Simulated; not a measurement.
# Single-point calculation of CH5BSn

- system: CH5BSn
- method: RKS B3LYP-D4/def2-TZVPP

The geometry comes from this level: PBE0-D4/def2-TZVP.

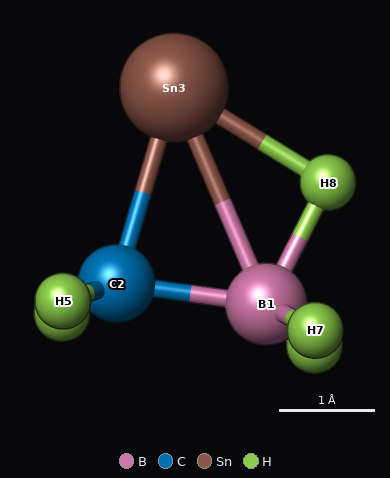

The input geometry (ball-and-stick view, seen at a tilt; atoms are numbered from 1 in the order of the input). Sticks mark near contacts.

Input:
```yaml
crystal:
  periodic: [false, false, false]
  atoms:
    - {symbol: B, position_ang: [-0.315603, -0.535911, -0.336463]}
    - {symbol: C, position_ang: [0.667595, 0.210085, 0.667235]}
    - {symbol: Sn, position_ang: [0.882220, -1.789849, 1.437814]}
    - {symbol: H, position_ang: [0.072376, -0.712841, -1.465765]}
    - {symbol: H, position_ang: [0.250522, 0.885449, 1.413955]}
    - {symbol: H, position_ang: [1.613945, 0.598623, 0.291342]}
    - {symbol: H, position_ang: [-1.501144, -0.386801, -0.164529]}
    - {symbol: H, position_ang: [-0.338890, -1.937685, -0.014212]}
basis:
  gaussian: {orbitals: def2-TZVPP}
hamiltonian: {xc: {name: B3LYP}, dispersion: d4}
```

Launch command:
```bash
dft run in.yaml --threads 2 --pin off --events-out ev --progress --plain --max-ram 4352MiB
```

Log:
```
Functional definition: B3LYP
  name "B3LYP"
  cite "Stephens, Devlin, Chabalowski & Frisch, J. Phys. Chem. 98, 11623 (1994) doi:10.1021/j100096a001"
  cite "Becke, Phys. Rev. A 38, 3098 (1988) doi:10.1103/PhysRevA.38.3098"
  cite "Lee, Yang & Parr, Phys. Rev. B 37, 785 (1988) doi:10.1103/PhysRevB.37.785"
  cite "Vosko, Wilk & Nusair, Can. J. Phys. 58, 1200 (1980) doi:10.1139/p80-159"
  parameter a0 = 0.2
  parameter ax = 0.72
  parameter ac = 0.81
  exchange = (1 - a0 - ax)*slater_x + ax*b88_x + a0*exact_x
  correlation = (1 - ac)*vwn_rpa_c + ac*lyp_c
1076 factors; their error is unknown
mean field evaluation 1: about -7613.6931 eV, gradient 7.3e1 eV
mean field evaluation 2: about -7529.4701 eV, gradient 1.5e2 eV
mean field evaluation 4: about -7628.1026 eV, gradient 8.9e0 eV
mean field evaluation 8: about -7628.2771 eV, gradient 1.9e-1 eV
mean field evaluation 16: about -7628.3333 eV, gradient 1.3e-4 eV
mean field -7628.33333011 eV, -280.3360792116 hartree, gradient 4.0e-5 eV, S^2 0.000000; 0 other end points of the search recorded, 0 dependent functions left out
reference -7628.33358359 eV, -280.3360885265 hartree; 19, 19 occupied and 163, 163 virtual orbitals, 1076 factors
Total energy: -7628.58719505 eV, -280.3454085760 hartree
```

Key numbers:

| quantity | value |
| --- | --- |
| outcome | converged |
| total energy | −7628.5872 eV |
| mean-field energy | −7628.3336 eV |
| dispersion energy | −0.2536 eV |
| SCF solution under orbital rotations | stable |
| hardware | 2 threads of Arm Neoverse V1, 23 GiB of memory available, shared host |
| wall time | 2.6 s (CPU time 4.9 s) |
| peak memory | 0.27 GiB |
